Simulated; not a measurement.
# C2H3FHfO2: single points with varied inputs, part 2 of 2

Gaussian basis; the settings change from run to run. Earlier steps stand in the parts before.

## 7. SVWN5/def2-mTZVPP

This run has coordinates scaled by 1.25, high accuracy, the search for lower states set to full.

Contents of in.yaml:

```yaml
crystal:
  periodic: [false, false, false]
  atoms:
    - {symbol: C, position_ang: [2.549744, 2.008318, 1.044650]}
    - {symbol: C, position_ang: [1.482294, 1.109012, 0.448671]}
    - {symbol: Hf, position_ang: [-0.421458, -0.518034, -0.677173]}
    - {symbol: O, position_ang: [-0.466877, -2.555957, 0.560037]}
    - {symbol: O, position_ang: [-2.502947, 0.644011, -0.621278]}
    - {symbol: F, position_ang: [0.189259, -0.966036, -2.943580]}
    - {symbol: H, position_ang: [3.488115, 2.798610, 1.567817]}
    - {symbol: H, position_ang: [-0.696417, -3.557665, 1.158046]}
    - {symbol: H, position_ang: [-3.621713, 1.037741, -0.537177]}
basis:
  gaussian: {orbitals: def2-mTZVPP}
hamiltonian: {xc: {name: SVWN5}}
accuracy: high
scf: {lower_state_search: full}
output: {forces: true}
```

On the command line:

```console
$ dft run in.yaml --threads 4 --pin off --events-out ev --progress --plain --max-ram 10444MiB
```

What it wrote, shortened:

```text
Functional definition: SVWN5
  name "SVWN5"
  cite "Dirac, Proc. Camb. Phil. Soc. 26, 376 (1930) doi:10.1017/S0305004100016108"
  cite "Slater, Phys. Rev. 81, 385 (1951) doi:10.1103/PhysRev.81.385"
  cite "Vosko, Wilk & Nusair, Can. J. Phys. 58, 1200 (1980) doi:10.1139/p80-159"
[...]
3161 factors; integrals over basis functions are off by at most 2.0e-7 eV
[...]
mean field -10167.80346592 eV, -373.6598853877 hartree, gradient 5.3e-8 eV, S^2 0.000000; 3 other end points of the search recorded, 0 dependent functions left out
[...]
reference -10167.80346996 eV, -373.6598855364 hartree; 26, 26 occupied and 135, 135 virtual orbitals, 3161 factors
Total energy: -10167.80346996 eV, -373.6598855364 hartree
Atom 0 at     2.549744     2.008318     1.044650 Å, force    -5.177267    -4.363725    -2.896089 eV/Å
Atom 1 at     1.482294     1.109012     0.448671 Å, force     5.976276     5.007343     3.261759 eV/Å
Atom 2 at    -0.421458    -0.518034    -0.677173 Å, force    -1.342789    -0.869121    -0.035756 eV/Å
Atom 3 at    -0.466877    -2.555957     0.560037 Å, force    -0.627680    -0.228180     0.096714 eV/Å
Atom 4 at    -2.502947     0.644011    -0.621278 Å, force    -0.517664    -0.408567     0.167271 eV/Å
Atom 5 at     0.189259    -0.966036    -2.943580 Å, force    -1.188399     0.880552     4.433476 eV/Å
Atom 6 at     3.488115     2.798610     1.567817 Å, force    -3.259510    -2.744787    -1.816250 eV/Å
Atom 7 at    -0.696417    -3.557665     1.158046 Å, force     0.885732     4.789809    -2.868221 eV/Å
Atom 8 at    -3.621713     1.037741    -0.537177 Å, force     5.251300    -2.063324    -0.342905 eV/Å
Dipole moment:    -0.463496    -0.079644     0.584945 e Å
```

Wall time 6 s (4 threads of Arm Neoverse V2, shared host); peak memory 0.61 GiB.

Largest force 8.452 eV/Å, dipole 3.61 D.

## 8. r2SCAN/def2-TZVPP

This run has a point charge of 2.00 e beside it, D3(BJ) with three-body dispersion, high accuracy.

Contents of in.yaml:

```yaml
crystal:
  periodic: [false, false, false]
  atoms:
    - {symbol: C, position_ang: [2.039795, 1.606655, 0.835720]}
    - {symbol: C, position_ang: [1.185835, 0.887210, 0.358937]}
    - {symbol: Hf, position_ang: [-0.337166, -0.414428, -0.541738]}
    - {symbol: O, position_ang: [-0.373502, -2.044766, 0.448030]}
    - {symbol: O, position_ang: [-2.002357, 0.515209, -0.497023]}
    - {symbol: F, position_ang: [0.151407, -0.772829, -2.354864]}
    - {symbol: H, position_ang: [2.790492, 2.238888, 1.254253]}
    - {symbol: H, position_ang: [-0.557133, -2.846132, 0.926436]}
    - {symbol: H, position_ang: [-2.897371, 0.830193, -0.429742]}
basis:
  gaussian: {orbitals: def2-TZVPP, point_charges: [{charge: 2.00, position_ang: [5.895, -0.443, 0.029]}]}
hamiltonian: {xc: {name: r2SCAN}, dispersion: d3bjatm}
accuracy: high
```

The command is unchanged.

What it wrote:

```text
Functional definition: r2SCAN
  name "r2SCAN"
  cite "Furness, Kaplan, Ning, Perdew & Sun, J. Phys. Chem. Lett. 11, 8208 (2020) doi:10.1021/acs.jpclett.0c02405"
  cite "Furness, Kaplan, Ning, Perdew & Sun, J. Phys. Chem. Lett. 11, 9248 (2020) doi:10.1021/acs.jpclett.0c03077"
  parent r2scan
  parameter k0 = 0.174
  parameter k1 = 0.065
  parameter a1 = 4.9479
  exchange = r2scan_x(k0 = k0, k1 = k1, a1 = a1)
  correlation = r2scan_c
4121 factors; integrals over basis functions are off by at most 1.2e-6 eV
mean field evaluation 1: about -10226.1999 eV, gradient 1.1e2 eV
mean field evaluation 2: about -10107.3583 eV, gradient 2.6e2 eV
mean field evaluation 4: about -10244.5163 eV, gradient 2.7e1 eV
mean field evaluation 8: about -10246.1852 eV, gradient 6.1e-1 eV
mean field evaluation 16: about -10246.1925 eV, gradient 4.4e-4 eV
mean field -10246.19248821 eV, -376.5406288229 hartree, gradient 5.7e-8 eV, S^2 0.000000; 0 other end points of the search recorded, 0 dependent functions left out
reference -10246.19248953 eV, -376.5406288714 hartree; 26, 26 occupied and 227, 227 virtual orbitals, 4121 factors
Total energy: -10246.23848595 eV, -376.5423192089 hartree
```

Wall time 16 s (4 threads of Arm Neoverse V2, shared host); peak memory 1.6 GiB.

## 9. r2SCANh/x2c-TZVPPall

Options: atoms shaken by 0.03 Å.

Contents of in.yaml:

```yaml
crystal:
  periodic: [false, false, false]
  atoms:
    - {symbol: C, position_ang: [2.026546, 1.610520, 0.880028]}
    - {symbol: C, position_ang: [1.185656, 0.890706, 0.337208]}
    - {symbol: Hf, position_ang: [-0.314813, -0.487850, -0.552769]}
    - {symbol: O, position_ang: [-0.370693, -2.034995, 0.457543]}
    - {symbol: O, position_ang: [-2.029177, 0.573727, -0.474593]}
    - {symbol: F, position_ang: [0.114823, -0.771365, -2.372078]}
    - {symbol: H, position_ang: [2.809811, 2.235444, 1.243311]}
    - {symbol: H, position_ang: [-0.497094, -2.845482, 0.899150]}
    - {symbol: H, position_ang: [-2.913493, 0.817069, -0.463347]}
basis:
  gaussian: {orbitals: x2c-TZVPPall}
hamiltonian: {xc: {name: r2SCANh}}
```

Launched as before.

What it wrote, shortened:

```text
Functional definition: r2SCANh
  name "r2SCANh"
  cite "Bursch, Neugebauer, Ehlert & Grimme, J. Chem. Phys. 156, 134105 (2022) doi:10.1063/5.0086040"
  cite "Furness, Kaplan, Ning, Perdew & Sun, J. Phys. Chem. Lett. 11, 8208 (2020) doi:10.1021/acs.jpclett.0c02405"
  cite "Furness, Kaplan, Ning, Perdew & Sun, J. Phys. Chem. Lett. 11, 9248 (2020) doi:10.1021/acs.jpclett.0c03077"
  parent r2scan
[...]
1863 factors; their error is unknown
[...]
mean field -419300.96835869 eV, -15409.0263747776 hartree, gradient 7.5e-5 eV, S^2 0.000000; 0 other end points of the search recorded, 0 dependent functions left out
reference -419300.96838369 eV, -15409.0263756962 hartree; 56, 56 occupied and 238, 238 virtual orbitals, 1863 factors
Total energy: -419300.96838369 eV, -15409.0263756962 hartree
Relativity: scalar
```

Run time: 12 s. Hardware: 4 threads of Arm Neoverse V2, shared host; peak memory 1.1 GiB.

## 10. RPA/def2-mTZVPP

This run has the search for lower states set to light.

Contents of in.yaml:

```yaml
crystal:
  periodic: [false, false, false]
  atoms:
    - {symbol: C, position_ang: [2.039795, 1.606655, 0.835720]}
    - {symbol: C, position_ang: [1.185835, 0.887210, 0.358937]}
    - {symbol: Hf, position_ang: [-0.337166, -0.414428, -0.541738]}
    - {symbol: O, position_ang: [-0.373502, -2.044766, 0.448030]}
    - {symbol: O, position_ang: [-2.002357, 0.515209, -0.497023]}
    - {symbol: F, position_ang: [0.151407, -0.772829, -2.354864]}
    - {symbol: H, position_ang: [2.790492, 2.238888, 1.254253]}
    - {symbol: H, position_ang: [-0.557133, -2.846132, 0.926436]}
    - {symbol: H, position_ang: [-2.897371, 0.830193, -0.429742]}
basis:
  gaussian: {orbitals: def2-mTZVPP}
hamiltonian: {xc: {name: HF}}
correlation: {method: rpa}
scf: {lower_state_search: light}
```

Same command.

What it wrote:

```text
Functional definition: HF
  name "HF"
  cite "Fock, Z. Phys. 61, 126 (1930) doi:10.1007/BF01340294"
  parent pbe
  exchange = exact_x
  correlation = 0
1543 factors; integrals over basis functions are off by at most 6.6e-4 eV
mean field evaluation 1: about -10180.8908 eV, gradient 6.5e1 eV
mean field evaluation 2: about -10181.0159 eV, gradient 6.5e1 eV
mean field evaluation 4: about -10188.3781 eV, gradient 3.8e0 eV
mean field evaluation 8: about -10188.4280 eV, gradient 4.4e-1 eV
mean field -10188.42851432 eV, -374.4178419365 hartree, gradient 2.0e-6 eV, S^2 0.000000; 0 other end points of the search recorded, 0 dependent functions left out
5 core orbitals not correlated: weight in the atoms' cores, before any rotation towards them, 1.000 or more for the frozen orbitals, at most 0.000 for the correlated occupied ones
reference -10188.42851432 eV, -374.4178419365 hartree; 21, 21 occupied and 135, 135 virtual orbitals, 1543 factors
Total energy: -10222.07093867 eV, -375.6541782277 hartree
```

Run time: 2.7 s. Hardware: 4 threads of Arm Neoverse V2, shared host; peak memory 0.44 GiB.

## 11. All runs side by side

| level | charge | multiplicity | geometry | functions | energy (eV) | time |
| --- | --- | --- | --- | --- | --- | --- |
| rPW86-PBE/ANO-RCC-VTZP | 0 | 1 | relaxed | 296 | -419349.148 | 23 s |
| BLYP/def2-TZVP | 1 | 2 | relaxed | 213 | -10237.838 | 12 s |
| CAM-B3LYP/def2-TZVPD | 0 | 1 | shaken | 264 | -10244.616 | 4.4 s |
| wB97X/def2-mTZVP | 0 | 1 | relaxed | 150 | -10246.041 | 23 s |
| revPBE/def2-SVP | 0 | 1 | shaken | 117 | -10235.486 | 0.7 s |
| SVWN5/def2-mTZVPP | 0 | 1 | scaled | 161 | -10167.803 | 6 s |
| r2SCAN/def2-TZVPP | 0 | 1 | relaxed, point charge | 253 | -10246.238 | 16 s |
| r2SCANh/x2c-TZVPPall | 0 | 1 | shaken | 294 | -419300.968 | 12 s |
| RPA/def2-mTZVPP | 0 | 1 | relaxed | 161 | -10222.071 | 2.7 s |

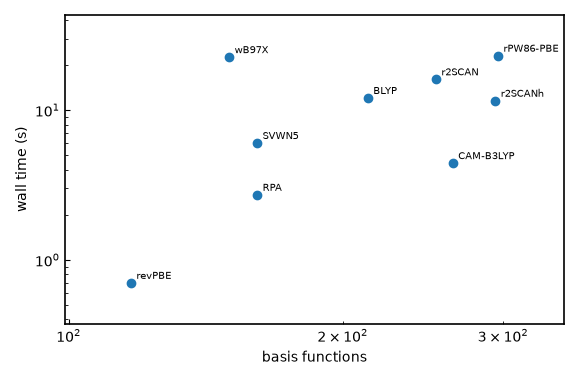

Wall time against the number of basis functions (shared host).

## 12. Outcome

The summary covers parts 1 to 2.

| quantity | value |
| --- | --- |
| runs | 9 |
| quickest | revPBE/def2-SVP, 0.7 s |
| slowest | rPW86-PBE/ANO-RCC-VTZP, 23 s |
| spread of total energies, same state and geometry | 409127.1 eV |
| dipole, same state and geometry | 2.80 to 3.01 D |

In words: rPW86-PBE/ANO-RCC-VTZP took 33 times as long as revPBE/def2-SVP. The jobs differ in tasks and options as well as level. Total energies at one charge and spin differ by 409127 eV between levels, so only differences within one level mean anything. Some of these runs are scalar-relativistic and others not, which shifts the totals of all-electron atoms past neon by eV; core potentials, where a basis has them, take the core out of the total altogether. At the PBE0-D4/def2-TZVP geometry and in the same state, runs without warnings or point charges leave forces up to 0.94 eV/Å (rPW86-PBE/ANO-RCC-VTZP), against 15.5 eV/Å where the atoms were moved.
